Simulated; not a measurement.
# Geometry relaxation, with input and output: BN (part 1 of 3)

System: BN (slab, 22 atoms in the cell).
Method: DFT PBEsol+D3(BJ), scalar-relativistic, plane waves, PAW, no spin polarisation.

The structure derives from a Materials Project entry. The input holds or restrains some coordinates. Forces given for the steps count only the free coordinates. It belongs to a series of runs on one base structure; here: clean surface, atoms relaxed.

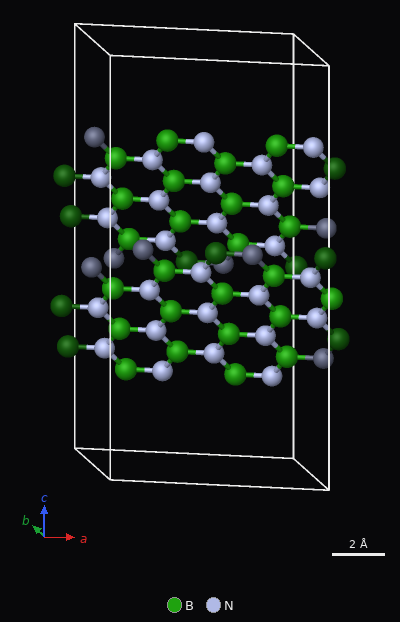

The input geometry (ball-and-stick view of the 2 × 1 repeat of the cell, with the vacuum cut short, seen slightly off an axis; neighbours outside the cell are drawn fainter). An atom can appear more than once, as a periodic image. Near neighbours in the periodic cell (some may lie outside the picture): B has 2 N at 1.44 Å; N has 2 B at 1.44 Å; B has 3 N at 1.44 Å; N has 3 B at 1.44 Å.

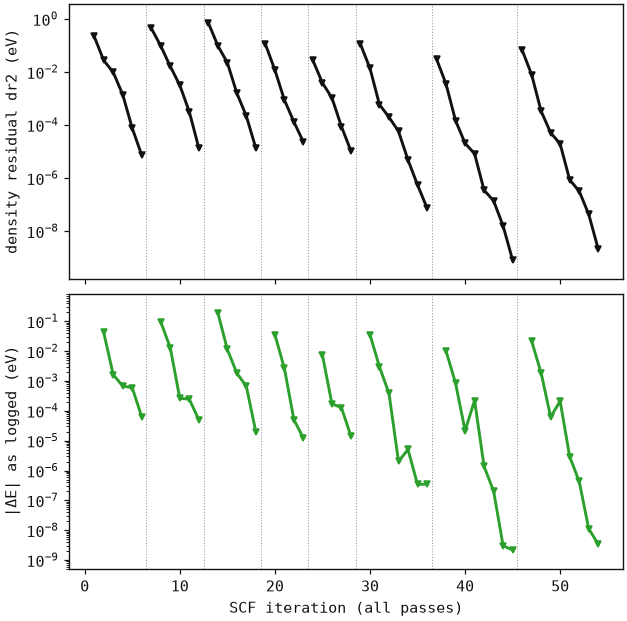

Convergence of the self-consistent field: density residual dr2 and size of the energy change against the SCF iteration. The dotted lines part the SCF passes of the relaxation: geometry steps, rejected trials and re-solves on a re-selected basis. The 8 passes take 5 to 9 iterations each, 54 in all.

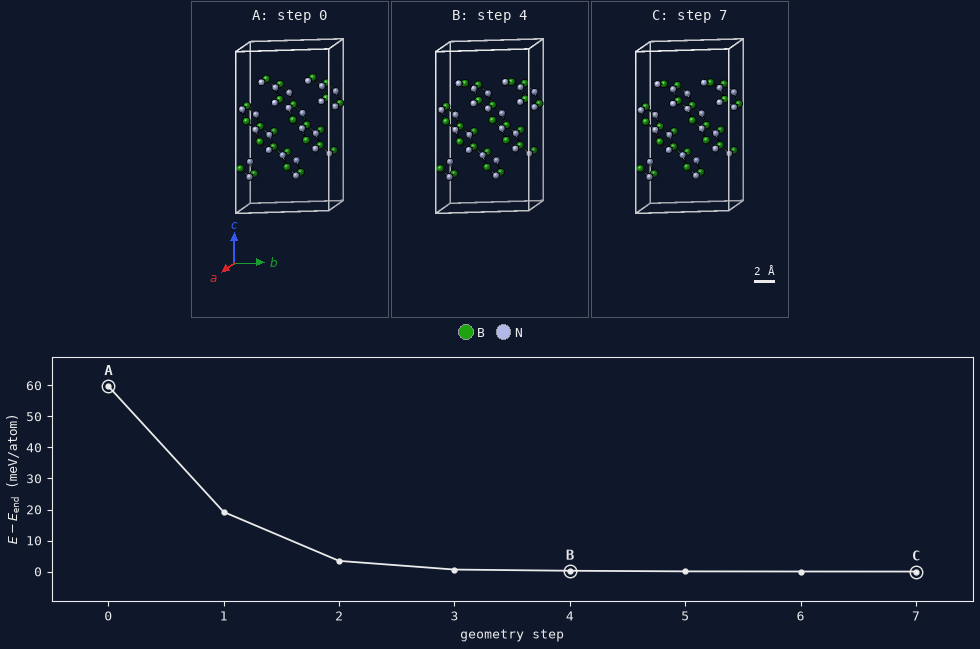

Frames of the restrained relaxation (ball-and-stick view of the 1 × 2 repeat of the cell, with the vacuum cut short (origin shifted), seen slightly off an axis) above the curves, on which the letters mark them (the first geometry is step 0 here and step 1 in the log).

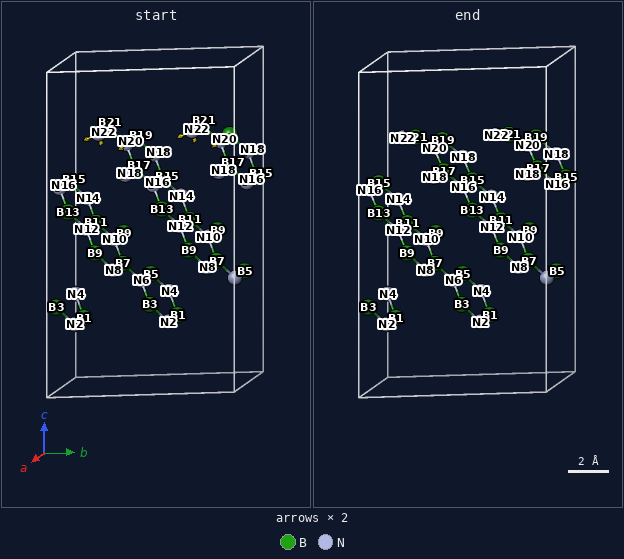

Before (left) and after (right) the restrained relaxation, at one scale (ball-and-stick view of the 1 × 2 repeat of the cell, with the vacuum cut short (origin shifted), seen slightly off an axis). The yellow arrows give the displacements, magnified 2 times. Over 7 geometry steps the energy falls by 59.8 meV per atom. The largest force component goes from 6.4 to 0.019 eV/Å. The atom that moves furthest is B21 (0.57 Å). By element the largest moves are B 0.57 Å, N 0.48 Å. The cell stays as it was. Distances before and after: B21–N22 1.444 → 1.303 Å, N20–B21 1.445 → 1.376 Å, N18–B19 1.445 → 1.480 Å, B17–N20 1.445 → 1.467 Å. Among the angles that change: N20–B21–N22 120.0° → 151.7°, B19–N22–B21 120.0° → 100.8°, B17–N20–B21 120.1° → 104.8°. (Atoms are counted from 1 in the order of the input.)

These pictures come from the run below.

Input file
```yaml
crystal:
  lattice:
    - [4.33218248, 0.0, 0.0]
    - [-2.16609124, 4.29925161, 0.0]
    - [0.0, 0.0, 27.1758397264]
  atoms:
    - { symbol: B, position: [0.41519589, 0.83048909, 0.3127778234] }
    - { symbol: "N", position: [0.7485932, 0.83048909, 0.3127778234] }
    - { symbol: B, position: [0.83044044, 0.66097818, 0.3502222588] }
    - { symbol: "N", position: [0.16383775, 0.66097818, 0.3502222588] }
    - { symbol: B, position: [0.24568498, 0.49146727, 0.3876666941] }
    - { symbol: "N", position: [0.57908229, 0.49146727, 0.3876666941] }
    - { symbol: B, position: [0.66092953, 0.32195636, 0.4251111294] }
    - { symbol: "N", position: [0.99432684, 0.32195636, 0.4251111294] }
    - { symbol: B, position: [0.07617407, 0.15244545, 0.4625555647] }
    - { symbol: "N", position: [0.40957138, 0.15244545, 0.4625555647] }
    - { symbol: B, position: [0.49141862, 0.98293454, 0.5] }
    - { symbol: "N", position: [0.82481593, 0.98293454, 0.5] }
    - { symbol: B, position: [0.90666316, 0.81342363, 0.5374444353] }
    - { symbol: "N", position: [0.24006047, 0.81342363, 0.5374444353] }
    - { symbol: B, position: [0.32190771, 0.64391272, 0.5748888706] }
    - { symbol: "N", position: [0.65530502, 0.64391272, 0.5748888706] }
    - { symbol: B, position: [0.73715225, 0.47440181, 0.6123333059] }
    - { symbol: "N", position: [0.07054956, 0.47440181, 0.6123333059] }
    - { symbol: B, position: [0.1523968, 0.3048909, 0.6497777412] }
    - { symbol: "N", position: [0.48579411, 0.3048909, 0.6497777412] }
    - { symbol: B, position: [0.56764134, 0.13537999, 0.6872221766] }
    - { symbol: "N", position: [0.90103865, 0.13537999, 0.6872221766] }
basis:
  ecutwfc: 420.0
  fft_grid_basis: typed
kpoints:
  mp_grid: { grid: [7, 6, 1] }
hamiltonian:
  xc: pbesol
  dispersion: d3bj
  pseudopotentials: { kind: paw }
scf:
  occupations: { method: gaussian, width: 0.05 }
output:
  forces: true
  eigenvalues: true
efield:
  axis: 3
  dipole_correction: true
  ramp_width: 0.04
relax:
  adjacent_minimum: "off"
  f_tol: 0.04
  max_steps: 40
  constraints: [{ sites: [0, 1, 2, 3, 4, 5, 6, 7, 8, 9] }]
```

Command:
```bash
dft run input.yaml --threads 2 --pin off --max-ram 4423MiB --backend cpu --events-out ev --progress --plain --runs-dir out
```

The program's output
```
Engine: dft, x86_64-unknown-linux-gnu
Pseudopotentials: kind: paw
Pseudopotential: B, paw, valence charge 3, recommended cutoff 420 eV (normal), B.paw
Pseudopotential: N, paw, valence charge 5, recommended cutoff 420 eV (normal), N.paw
Functional definition: PBEsol
  exchange = pbesol_x
  correlation = pbesol_c
Crystal: 22 atoms, lattice volume = 506.154 Å³
Basis set: ecut = 420 eV, 9831 PW (Γ), exchange–correlation on 60×72×384 points (8 copies of the dense FFT grid, shifted against one another)
Bands: 66, of which v1, the nominal top of the filled ones, is band 44 counted from 1 (43 counted from 0)
Symmetry: 1 space group operations
k-points: 22 of 42 (time reversal used)
Non-local potential: B, projectors of the file, l = 0: 2, l = 1: 2, l = 2: 1
Non-local potential: N, projectors of the file, l = 0: 2, l = 1: 2, l = 2: 1
PAW form: soft (Blöchl's): semilocal exchange-correlation on the pseudo side does not see the compensation charge
PAW frozen core: B, regenerated for the run's functional, and the local potential with it (the file was generated under x = pbe(κ = 0.804, μ = 0.2195149727645171), c = pbe(β = 0.06672455060314922))
PAW frozen core: N, regenerated for the run's functional, and the local potential with it (the file was generated under x = pbe(κ = 0.804, μ = 0.2195149727645171), c = pbe(β = 0.06672455060314922))
PAW one-centre angular grid: B, 110 points (default); XC on 64 Gauss nodes
PAW one-centre angular grid: N, 110 points (default); XC on 64 Gauss nodes
Initial density: superposition of atomic densities (neutral atoms: chi_scale 0, normalization atom), corrected by the library's trained network
Initial wavefunctions: pseudopotential atomic-orbital guess
Functional: x = pbesol(κ = 0.804, μ = 0.12345679012345678), c = pbesol(β = 0.046)
SCF iter   1: F=—  HF=-5863.710424 eV  |F-HF|=—  |Δ(HF+E_count)|=         —  Δρ=7.28e-3  dr2=2.20e-1  ethr=1.77e-3  p=0.000 e·Å  D=1.50e-13 V/Å  ΔV_dip=-0.00 eV  dr2_dipole=2.32e-8  V_vac-E_F(+/−)=5.35/5.35 eV  ⟨swp⟩=9.0  Hψ=8214  notcnv=0  defer=274
efield: sawtooth ramp at fractional position 0.9800 (placed from the atoms, in the widest stretch of the axis that holds none; the zero of the levels goes with the place), width 0.0400; the density the first Hamiltonian is built on has a dipole p = 0.000 e·Å; the dipole correction subtracts the counter field D = 1.50e-13 V/Å, which shifts the + side's vacuum level by -0.00 eV against the − side's; the planar-averaged density in the ramp window peaks in size at 5.0e-6 e/Å³
preconditioner: auto → Resta (q_TF=auto, 2.038 Å⁻¹)  ε∞=2.3  [insulator: Δε(μ)=1.292 eV  Ē_g=13.787 eV  σ=0.050 eV  W_gap=1.00  n_scr=86 (ndim 8)  ℏωp=15.5 eV  f_vac=0.534  D(μ)=0.00/eV (n_scr^D=0)  ε∞_Penn≈2.3  vacuum switching on, ρ_ref=1.4e-2 e/Å³]
SCF iter   2: F=—  HF=-5863.667638 eV  |F-HF|=—  |Δ(HF+E_count)|=   4.28e-2  Δρ=2.42e-3  dr2=2.74e-2  ethr=2.50e-4  p=-0.000 e·Å  D=-3.05e-5 V/Å  ΔV_dip=0.00 eV  dr2_dipole=1.90e-8  V_vac-E_F(+/−)=5.49/5.49 eV  ⟨swp⟩=2.2  Hψ=2599  notcnv=0  defer=326
SCF iter   3: F=—  HF=-5863.669277 eV  |F-HF|=—  |Δ(HF+E_count)|=   1.64e-3  Δρ=1.54e-3  dr2=9.81e-3  ethr=3.11e-5  p=-0.000 e·Å  D=-4.66e-6 V/Å  ΔV_dip=0.00 eV  dr2_dipole=1.97e-10  V_vac-E_F(+/−)=5.50/5.50 eV  ⟨swp⟩=2.0  Hψ=1976  notcnv=0  defer=326
SCF iter   4: F=—  HF=-5863.669957 eV  |F-HF|=—  |Δ(HF+E_count)|=   6.80e-4  Δρ=5.82e-4  dr2=1.40e-3  ethr=1.11e-5  p=0.000 e·Å  D=4.08e-7 V/Å  ΔV_dip=-0.00 eV  dr2_dipole=5.67e-11  V_vac-E_F(+/−)=5.53/5.53 eV  ⟨swp⟩=2.0  Hψ=1896  notcnv=0  defer=326
SCF iter   5: F=—  HF=-5863.670556 eV  |F-HF|=—  |Δ(HF+E_count)|=   5.99e-4  Δρ=1.44e-4  dr2=7.66e-5  ethr=1.59e-6  p=-0.000 e·Å  D=-7.58e-7 V/Å  ΔV_dip=0.00 eV  dr2_dipole=5.37e-12  V_vac-E_F(+/−)=5.55/5.55 eV  ⟨swp⟩=2.0  Hψ=1896  notcnv=0  defer=326
SCF iter   6: F=-5863.670626 eV  HF=-5863.670619 eV  |F-HF|=7.10e-6  |Δ(HF+E_count)|=   6.29e-5  Δρ=4.65e-5  dr2=7.27e-6  ethr=4.55e-8  p=-0.000 e·Å  D=-2.78e-7 V/Å  ΔV_dip=0.00 eV  dr2_dipole=1.22e-12  V_vac-E_F(+/−)=5.55/5.55 eV  ⟨swp⟩=23.6  Hψ=10752  notcnv=0
SCF 1 converged in 6 iterations: F = -5863.670626 eV  dr2 = 7.27e-6
  greatest PAW one-centre occupation: 0.797 electrons in one spin orbital (limit 2), on the N atom at site 19 (counted from 0), in its partial waves of l = 0
relax step   1: F+E_penalty+E_count = -5863.67062609 eV  Δ(F+E_penalty+E_count) = +0.000e0 eV  max|allowed force component| = 6.367e0 eV/Å  Δτ_max = 0.0000 Å  (6 SCF iters, dr2 threshold 4.00e-5 eV, accepted)
Initial density: handed on by an earlier stage of this run
Initial wavefunctions: those handed on with the density
iter 1 solved again at ethr=5.01e-4 eV; its pass at ethr=3.10e-3 eV (dr2=4.41e-1 eV) is discarded
SCF iter   1: F=—  HF=-5864.672157 eV  |F-HF|=—  |Δ(HF+E_count)|=         —  Δρ=1.01e-2  dr2=4.51e-1  ethr=5.01e-4  p=-0.000 e·Å  D=-2.82e-7 V/Å  ΔV_dip=0.00 eV  dr2_dipole=4.68e-4  V_vac-E_F(+/−)=5.56/5.56 eV  ⟨swp⟩=1.1  Hψ=5663  notcnv=0  defer=327
efield: sawtooth ramp at fractional position 0.9800 (handed on by an earlier solve), width 0.0400; the density the first Hamiltonian is built on has a dipole p = -0.000 e·Å; the dipole correction subtracts the counter field D = -2.82e-7 V/Å, which shifts the + side's vacuum level by +0.00 eV against the − side's; the planar-averaged density in the ramp window peaks in size at 4.4e-8 e/Å³
preconditioner: auto → Resta (q_TF=auto, 2.038 Å⁻¹)  ε∞=2.2  [insulator: Δε(μ)=1.328 eV  Ē_g=13.949 eV  σ=0.050 eV  W_gap=1.00  n_scr=86 (ndim 8)  ℏωp=15.5 eV  f_vac=0.541  D(μ)=0.00/eV (n_scr^D=0)  ε∞_Penn≈2.2  vacuum switching on, ρ_ref=1.4e-2 e/Å³]
SCF iter   2: F=—  HF=-5864.575883 eV  |F-HF|=—  |Δ(HF+E_count)|=   9.63e-2  Δρ=4.98e-3  dr2=9.61e-2  ethr=5.01e-4  p=0.011 e·Å  D=3.84e-3 V/Å  ΔV_dip=-0.10 eV  dr2_dipole=9.62e-5  V_vac-E_F(+/−)=5.46/5.56 eV  ⟨swp⟩=3.0  Hψ=2163  notcnv=0  defer=327
SCF iter   3: F=—  HF=-5864.562775 eV  |F-HF|=—  |Δ(HF+E_count)|=   1.31e-2  Δρ=2.21e-3  dr2=1.63e-2  ethr=1.09e-4  p=0.005 e·Å  D=1.64e-3 V/Å  ΔV_dip=-0.04 eV  dr2_dipole=1.69e-4  V_vac-E_F(+/−)=5.51/5.56 eV  ⟨swp⟩=2.6  Hψ=2604  notcnv=0  defer=330
SCF iter   4: F=—  HF=-5864.562509 eV  |F-HF|=—  |Δ(HF+E_count)|=   2.66e-4  Δρ=1.02e-3  dr2=3.19e-3  ethr=1.86e-5  p=-0.008 e·Å  D=-2.96e-3 V/Å  ΔV_dip=0.08 eV  dr2_dipole=7.25e-7  V_vac-E_F(+/−)=5.64/5.56 eV  ⟨swp⟩=2.0  Hψ=1935  notcnv=0  defer=330
SCF iter   5: F=—  HF=-5864.562756 eV  |F-HF|=—  |Δ(HF+E_count)|=   2.47e-4  Δρ=2.86e-4  dr2=3.19e-4  ethr=3.62e-6  p=-0.010 e·Å  D=-3.55e-3 V/Å  ΔV_dip=0.10 eV  dr2_dipole=7.86e-6  V_vac-E_F(+/−)=5.66/5.56 eV  ⟨swp⟩=2.0  Hψ=1969  notcnv=0  defer=330
SCF iter   6: F=-5864.562812 eV  HF=-5864.562806 eV  |F-HF|=5.52e-6  |Δ(HF+E_count)|=   5.04e-5  Δρ=5.32e-5  dr2=1.37e-5  ethr=1.14e-7  p=-0.012 e·Å  D=-4.45e-3 V/Å  ΔV_dip=0.12 eV  dr2_dipole=1.97e-7  V_vac-E_F(+/−)=5.68/5.56 eV  ⟨swp⟩=16.4  Hψ=9756  notcnv=0
SCF 2 converged in 6 iterations: F = -5864.562812 eV  dr2 = 1.37e-5
[... from here on the iterations of each SCF are left out, up to the last one ...]
relax step   2: F+E_penalty+E_count = -5864.56281165 eV  Δ(F+E_penalty+E_count) = -8.922e-1 eV  max|allowed force component| = 3.337e0 eV/Å  Δτ_max = 0.1926 Å  (6 SCF iters, dr2 threshold 1.00e-4 eV, accepted)
efield: sawtooth ramp at fractional position 0.9800 (handed on by an earlier solve), width 0.0400; the density the first Hamiltonian is built on has a dipole p = -0.012 e·Å; the dipole correction subtracts the counter field D = -4.45e-3 V/Å, which shifts the + side's vacuum level by +0.12 eV against the − side's; the planar-averaged density in the ramp window peaks in size at 9.1e-8 e/Å³
preconditioner: auto → Resta (q_TF=auto, 2.038 Å⁻¹)  ε∞=2.2  [insulator: Δε(μ)=1.329 eV  Ē_g=14.102 eV  σ=0.050 eV  W_gap=1.00  n_scr=86 (ndim 8)  ℏωp=15.5 eV  f_vac=0.548  D(μ)=0.00/eV (n_scr^D=0)  ε∞_Penn≈2.2  vacuum switching on, ρ_ref=1.4e-2 e/Å³]
SCF 3 converged in 6 iterations: F = -5864.909719 eV  dr2 = 1.33e-5
```

The PBEsol+D3(BJ) relaxation behind this (22 atoms in its input) needed 5.3 min of wall time on 2 threads of Intel Xeon Platinum 8259CL (Skylake/Cascade Lake), with a peak memory of 1.2 GiB. The host was shared with other jobs. The program was a development build.
